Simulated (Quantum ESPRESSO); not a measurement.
# Neighbours in NbCo₂, shell by shell

NbCo₂ in the cubic space group Fd3̄m, a = 6.589 Å. The picture shows the structure after relaxing cell and atoms with LDA in Quantum ESPRESSO.

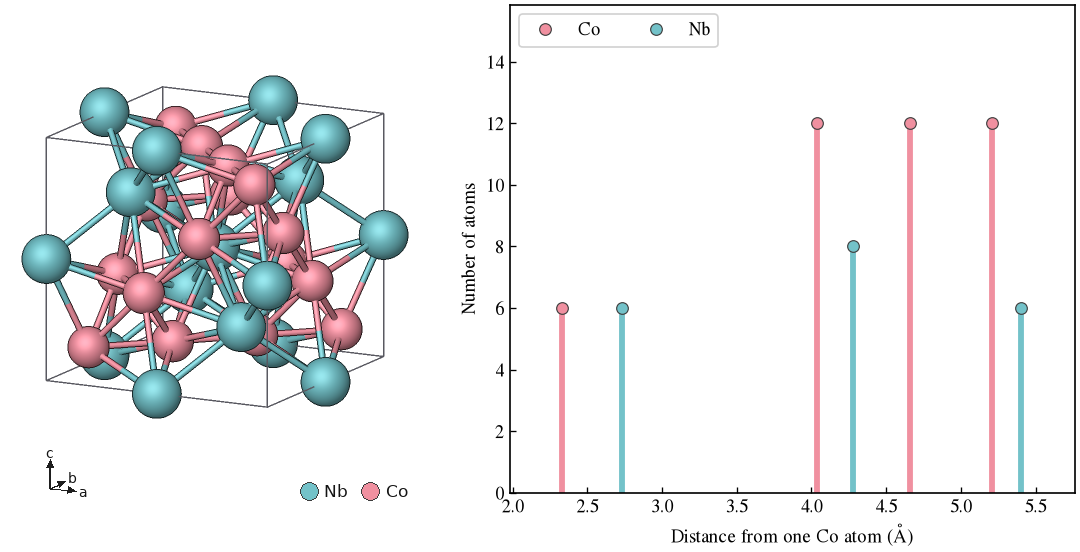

Counting outward from one Co, the atoms come in shells: 6 Co at 2.33 Å, 6 Nb at 2.73 Å, 12 Co at 4.03 Å and 8 Nb at 4.28 Å. These are the distances at which a pair distribution function of the crystal peaks. The nearest atoms are Co themselves.

| distance (Å) | element | atoms |
| --- | --- | --- |
| 2.330 | Co | 6 |
| 2.732 | Nb | 6 |
| 4.035 | Co | 12 |
| 4.280 | Nb | 8 |
| 4.659 | Co | 12 |
| 5.209 | Co | 12 |
| 5.401 | Nb | 6 |

Run time: 26 min on 4 MPI ranks of Arm Neoverse V2, shared host (Quantum ESPRESSO's pw.x, cell relaxation, LDA, spin-polarised, NbCo2, 6 atoms, k-mesh 10×10×10, cutoff 1306.1 eV).

[This study's Quantum ESPRESSO runs used version 7.5.]
